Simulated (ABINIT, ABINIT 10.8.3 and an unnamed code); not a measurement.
# Do two plane-wave codes agree on BN (P6_3/mmc)?

Wanted: a cross-check of GW on BN (P6_3/mmc) between programs and kinds of potentials.

Program: ABINIT 10.8.3 and the unnamed code. Level of theory: PBE and many-body steps on it, plane waves. Results are calculated unless marked as measured.

### Step 1. Set-up

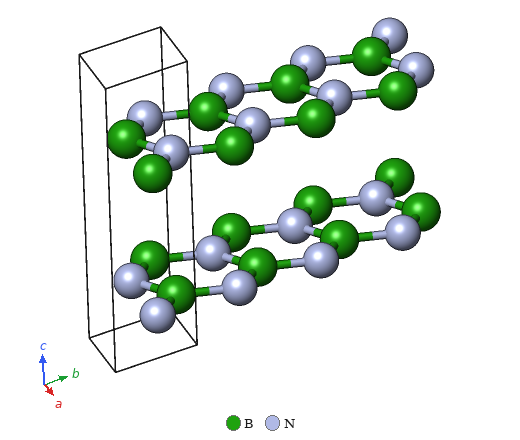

Start, viewed slightly off an axis; boron green, nitrogen light blue. 2×4×1 cells are drawn.

The cell and positions come from the Crystallography Open Database and are kept as given unless a step says otherwise.

### Step 2. Empty states on the mesh, 6×6×4 mesh, 340 bands

This step: ABINIT 10.8.3; DFT, PBE, plane waves, norm-conserving pseudopotentials.

The sums over transitions need many empty states on a uniform mesh; this step solves for them.

Input file run.abi:

```
acell 3*1.0 Angstrom
rprim 
  2.503989999987 0.000000000003 0.000000000000
  -1.251994999996 2.168518950810 0.000000000000
  0.000000000000 0.000000000000 6.661200000000
ntypat 2
znucl 5 7
natom 4
typat 1 1 2 2
xred 
  0.333333333333 0.666666666667 0.250000000000
  0.666666666667 0.333333333333 0.750000000000
  0.333333333333 0.666666666667 0.750000000000
  0.666666666667 0.333333333333 0.250000000000
pp_dirpath "pseudos"
pseudos "B.upf, N.upf"
ecut 36
ngkpt 6 6 4
nshiftk 1
shiftk 0 0 0
kptopt 1
chksymbreak 0
irdden 1
istwfk *1
nband 340
prtvol 0
optdriver 6
gwr_task "HDIAGO"
paral_kgb 0
occopt 1
indata_prefix "in"
outdata_prefix "out"
tmpdata_prefix "tmp"
```

Command:

```bash
$ OMP_NUM_THREADS=1 mpirun -n 8 abinit run.abi > log
```

The program printed:

```text
.Version 10.8.3 of ABINIT. v10.8.2 released Aug 2026.

 Symmetries : space group P6_3/m m c (#194); Bravais hP (primitive hexag.)
[... echo of the input left out ...]
== DATASET  1 ==================================================================
-   mpi_nproc: 8, omp_nthreads: 1 (-1 if OMP is not activated)

--- !DatasetInfo
iteration_state: {dtset: 1, }
dimensions: {natom: 4, nkpt: 21, mband: 340, nsppol: 1, nspinor: 1, nspden: 1, mpw: 2542, }
cutoff_energies: {ecut:  36.0, pawecutdg:  -1.0, }
[...]
Indirect band gap semiconductor
 Fundamental gap:     4.314 (eV)
   VBM:     2.782 (eV) at k: [ 3.3333E-01,  3.3333E-01,  5.0000E-01]
   CBM:     7.096 (eV) at k: [ 5.0000E-01,  0.0000E+00,  0.0000E+00]
 Direct gap:         4.670 (eV) at k: [ 3.3333E-01,  3.3333E-01,  5.0000E-01]

== END DATASET(S) ==============================================================
================================================================================

 -outvars: echo values of variables after computation  --------
           etotal      0.0000000000E+00
            nband         340
             nkpt          21
          spgroup         194
 [... the other variables as echoed above ...]

 Calculation completed.
```

Wall time 69 s (8 MPI ranks of Intel Xeon Platinum 8375C at 2.90GHz (Ice Lake), shared host); peak memory 3.3 GiB.

This step gave:

```
gap                                                           : 4.314 eV
k of the valence top                                          : 0.3333, 0.3333, 0.5
k of the conduction bottom                                    : 0.5, 0, 0
least direct gap                                              : 4.670 eV
k points computed                                             : 21
lowest point of the top converged band, above the valence top : 234.9443 eV
```

On this mesh the gap is 4.314 eV.

The density comes from a self-consistent run that is not shown.

### Step 3. Screening, 6×6×4 mesh, 140 bands, screening to 212.2 eV

The RPA dielectric matrix is built and inverted for each q.

This step: RPA screening on PBE, plane waves, norm-conserving pseudopotentials.

run.abi: that of step 2 with these lines changed.

```diff
@@ -22,10 +22,11 @@
 chksymbreak 0
-irdden 1
 istwfk *1
-nband 340
-prtvol 0
-optdriver 6
-gwr_task "HDIAGO"
-paral_kgb 0
 occopt 1
+irdwfk 1
+optdriver 3
+nband 140
+ecuteps 7.8
+inclvkb 2
+awtr 1
+symchi 1
 indata_prefix "in"
```

The program printed:

```text
.Version 10.8.3 of ABINIT. v10.8.2 released Aug 2026.

 Symmetries : space group P6_3/m m c (#194); Bravais hP (primitive hexag.)
[... echo of the input left out ...]
== DATASET  1 ==================================================================
-   mpi_nproc: 8, omp_nthreads: 1 (-1 if OMP is not activated)

--- !DatasetInfo
iteration_state: {dtset: 1, }
dimensions: {natom: 4, nkpt: 21, mband: 140, nsppol: 1, nspinor: 1, nspden: 1, mpw: 2542, }
cutoff_energies: {ecut:  36.0, pawecutdg:  -1.0, }
electrons: {nelect:   1.60000000E+01, charge:   0.00000000E+00, occopt:   1.00000000E+00, tsmear:   1.00000000E-02, }

 SCREENING: Calculation of the susceptibility and dielectric matrices

 Based on a program developped by R.W. Godby, V. Olevano, G. Onida, and L. Reining.
 Incorporated in ABINIT by V. Olevano, G.-M. Rignanese, and M. Torrent.
.Using double precision arithmetic ; gwpc =  8

[... cell and pseudopotentials left out ...]
--------------------------------------------------------------------------------

 ==== K-mesh for the wavefunctions ====
 Number of points in the irreducible wedge :    21
[... list of points left out ...]
 Together with 24 symmetry operations and time-reversal symmetry
 yields   144 points in the full Brillouin Zone.

 ==== Q-mesh for the screening function ====
 Number of points in the irreducible wedge :    21
[... list of points left out ...]
 Together with 24 symmetry operations and time-reversal symmetry
 yields   144 points in the full Brillouin Zone.

 setmesh: FFT mesh size selected  =    15x   15x   50
          total number of points  =        11250

 vcoul_init : cutoff-mode = AUXILIARY_FUNCTION
 q-points for optical limit:   1
     1)      0.000010    0.000020    0.000030

- screening: taking advantage of time-reversal symmetry
- Maximum band index for partially occupied states nbvw = 8
- Remaining bands to be divided among processors   nbcw = 132
- Number of bands treated by each node ~16

 Number of electrons calculated from density =   16.0000; Expected =   16.0000
 average of density, n =  0.065550
 r_s =    1.5386
 omega_plasma =   24.6969 [eV]

 calculating chi0 at frequencies [eV] :
  1    0.000000E+00    0.000000E+00
  2    0.000000E+00    2.469694E+01

--------------------------------------------------------------------------------
  q-point number  1        q = ( 0.000000, 0.000000, 0.000000) [r.l.u.]
--------------------------------------------------------------------------------
[... chi0 elements left out ...]
 For q-point:  0.000010 0.000020 0.000030
  dielectric constant =   4.2249
  dielectric constant without local fields =   4.5500

  Average fulfillment of the sum rule on Im[epsilon] for q-point    1 :     89.76  [%]
[... wings left out ...]
  q-point number  2        q = ( 0.166667, 0.000000, 0.000000) [r.l.u.]
--------------------------------------------------------------------------------
[... chi0 elements left out ...]
  Average fulfillment of the sum rule on Im[epsilon] for q-point    2 :     93.88  [%]

 [... 19 further q-points ...]
```

Elapsed: 2.7 min, on 8 MPI ranks; peak memory 1.6 GiB.

Numbers from this step:

| Property | Result |
| --- | --- |
| ε∞ with local fields, on this mesh, along the program's q direction | 4.225 |
| the same without local fields | 4.55 |
| plasma frequency | 24.70 eV |
| plane waves in the screening matrix | 225 |

Local fields lower ε∞ by 7 %. On a Γ-centred mesh this coarse the value itself is usually too large, while a short band sum pulls it down.

### Step 4. ABINIT, norm-conserving, Godby-Needs plasmon pole

The self-energy is evaluated for the states that the input lists, and the levels follow from it, in one-shot runs by the linearised quasiparticle equation.

This step: G0W0 on PBE, plane waves, norm-conserving pseudopotentials.

run.abi: that of step 3 with these lines changed.

```diff
@@ -25,8 +25,19 @@
 irdwfk 1
-optdriver 3
+optdriver 4
 nband 140
+gwcalctyp 0
+ecutsigx 36
+symsigma 1
+nkptgw 3
+kptgw 
+  0.3333333333 0.3333333333 0.5000000000
+  0.5000000000 0.0000000000 0.0000000000
+  0.0000000000 0.0000000000 0.0000000000
+bdgw 
+  7 10
+  7 10
+  7 10
 ecuteps 7.8
-inclvkb 2
-awtr 1
-symchi 1
+irdscr 1
+ppmodel 1
 indata_prefix "in"
```

The program printed:

```text
.Version 10.8.3 of ABINIT. v10.8.2 released Aug 2026.

 Symmetries : space group P6_3/m m c (#194); Bravais hP (primitive hexag.)
[... echo of the input left out ...]
== DATASET  1 ==================================================================
-   mpi_nproc: 8, omp_nthreads: 1 (-1 if OMP is not activated)

--- !DatasetInfo
iteration_state: {dtset: 1, }
dimensions: {natom: 4, nkpt: 21, mband: 140, nsppol: 1, nspinor: 1, nspden: 1, mpw: 2542, }
cutoff_energies: {ecut:  36.0, pawecutdg:  -1.0, }
electrons: {nelect:   1.60000000E+01, charge:   0.00000000E+00, occopt:   1.00000000E+00, tsmear:   1.00000000E-02, }

 SIGMA: Calculation of the GW corrections

 Based on a program developped by R.W. Godby, V. Olevano, G. Onida, and L. Reining.
 Incorporated in ABINIT by V. Olevano, G.-M. Rignanese, and M. Torrent.
.Using double precision arithmetic ; gwpc =  8

[... cell and pseudopotentials left out ...]
--------------------------------------------------------------------------------

 ==== K-mesh for the wavefunctions ====
 Number of points in the irreducible wedge :    21
[... list of points left out ...]
 Together with 24 symmetry operations and time-reversal symmetry
 yields   144 points in the full Brillouin Zone.

 ==== Q-mesh for screening function ====
 Number of points in the irreducible wedge :    21
[... list of points left out ...]
 Together with 24 symmetry operations and time-reversal symmetry
 yields   144 points in the full Brillouin Zone.

 vcoul_init : cutoff-mode = AUXILIARY_FUNCTION
 q-points for optical limit:   1
     1)      0.000010    0.000020    0.000030
 setmesh: FFT mesh size selected  =    24x   24x   72
          total number of points  =        41472

 Number of electrons calculated from density =   16.0000; Expected =   16.0000
 average of density, n =  0.065550
 r_s =    1.5386
 omega_plasma =   24.6969 [eV]

 === KS Band Gaps ===
  >>>> For spin  1
   Minimum direct gap =   4.6696 [eV], located at k-point      :   0.3333  0.3333  0.5000
   Fundamental gap    =   4.3142 [eV], Top of valence bands at :   0.3333  0.3333  0.5000
                                       Bottom of conduction at :   0.5000  0.0000  0.0000
 SIGMA fundamental parameters:
 PLASMON POLE MODEL  1
 number of plane-waves for SigmaX                 2481
 number of plane-waves for SigmaC and W            225
 number of plane-waves for wavefunctions          2481
 number of bands                                   140
 number of independent spin polarizations            1
 number of spinorial components                      1
 number of k-points in IBZ                          21
 number of q-points in IBZ                          21
 number of symmetry operations                      24
 number of k-points in BZ                          144
 number of q-points in BZ                          144
 number of frequencies for dSigma/dE                 9
 frequency step for dSigma/dE [eV]                0.25
 number of omega for Sigma on real axis              0
 max omega for Sigma on real axis  [eV]           0.00
 zcut for avoiding poles [eV]                     0.10

 EPSILON^-1 parameters (SCR file):
 dimension of the eps^-1 matrix on file            225
 dimension of the eps^-1 matrix used               225
 number of plane-waves for wavefunctions          2481
 number of bands                                   140
 number of q-points in IBZ                          21
 number of frequencies                               2
 number of real frequencies                          1
 number of imag frequencies                          1

 matrix elements of self-energy operator (all in [eV])

 Perturbative Calculation

--- !SelfEnergy_ee
iteration_state: {dtset: 1, }
kpoint     : [   0.333,    0.333,    0.500, ]
spin       : 1
KS_gap     :    4.670
QP_gap     :    6.258
Delta_QP_KS:    1.588
data: !SigmaeeData |
     Band     E0 <VxcDFT>   SigX SigC(E0)      Z dSigC/dE  Sig(E)    E-E0       E
        7   2.782 -16.630 -19.896   2.341   0.804  -0.243 -17.374  -0.743   2.038
        8   2.782 -16.630 -19.896   2.341   0.804  -0.243 -17.374  -0.743   2.038
        9   7.451 -10.920  -5.627  -4.278   0.832  -0.202 -10.076   0.845   8.296
       10   7.451 -10.920  -5.627  -4.278   0.832  -0.202 -10.076   0.845   8.296

--- !SelfEnergy_ee
iteration_state: {dtset: 1, }
kpoint     : [   0.500,    0.000,    0.000, ]
spin       : 1
KS_gap     :    4.750
QP_gap     :    6.289
Delta_QP_KS:    1.538
data: !SigmaeeData |
     Band     E0 <VxcDFT>   SigX SigC(E0)      Z dSigC/dE  Sig(E)    E-E0       E
        7   1.355 -14.859 -18.586   2.477   0.804  -0.243 -15.865  -1.006   0.349
        8   2.345 -16.389 -19.872   2.473   0.803  -0.246 -17.199  -0.810   1.535
[...]
--- !SelfEnergy_ee
iteration_state: {dtset: 1, }
kpoint     : [   0.000,    0.000,    0.000, ]
spin       : 1
KS_gap     :    6.581
QP_gap     :    7.877
Delta_QP_KS:    1.296
data: !SigmaeeData |
     Band     E0 <VxcDFT>   SigX SigC(E0)      Z dSigC/dE  Sig(E)    E-E0       E
[...]
8   1.476 -18.428 -22.714   3.061   0.811  -0.233 -19.421  -0.993   0.483
        9   8.056  -8.607  -4.485  -3.768   0.854  -0.171  -8.304   0.303   8.359
       10  13.045 -13.671  -7.109  -4.919   0.803  -0.246 -12.352   1.318  14.363

== END DATASET(S) ==============================================================
================================================================================

 -outvars: echo values of variables after computation  --------
           etotal      0.0000000000E+00
            nband         140
             nkpt          21
          spgroup         194
 [... the other variables as echoed above ...]

 Calculation completed.
```

It took 36 s on 8 MPI ranks; peak memory 1.8 GiB; 4.7 min of CPU time.

Numbers from this step:

| Property | Result |
| --- | --- |
| G0W0 gap on the points computed | 5.786 eV |
| starting gap on the mesh | 4.314 eV |
| k of the valence top | 0.3333, 0.3333, 0.5 |
| k of the conduction bottom | 0.5, 0, 0 |
| Z at the valence top | 0.804 |
| Z at the conduction bottom | 0.84 |
| least direct G0W0 gap on the computed points | 6.258 eV |

The gap on the mesh goes from 4.31 eV to 5.79 eV, a correction of +1.47 eV.

(Continued in part 2 of 2.)

[Paths, hosts, dates, memory and timing lines, banners, echoed tables and standing remarks are left out of the program output.]

[Logs are printed without paths, hosts, clocks, repeated set-up lines and the standing remarks that a program may print on its own settings, such as how far it seeks lower states.]

[Runs of the session that timed out or met a known fault of the program may be left out.]

[Hosts, paths, dates, database ids (printed as entryN), source tags and the programs' standing remarks are cut or masked in the printed files.]

[G0W0 gaps are taken among the corrected bands and points alone; a level outside them can change the order at an edge.]

[Where the unnamed code stands beside ABINIT at settings called matched, ABINIT's density can come from a denser mesh and the files from another edition; pairs whose starting gaps differed by over 0.03 eV were left out, so agreement reads better than it is.]
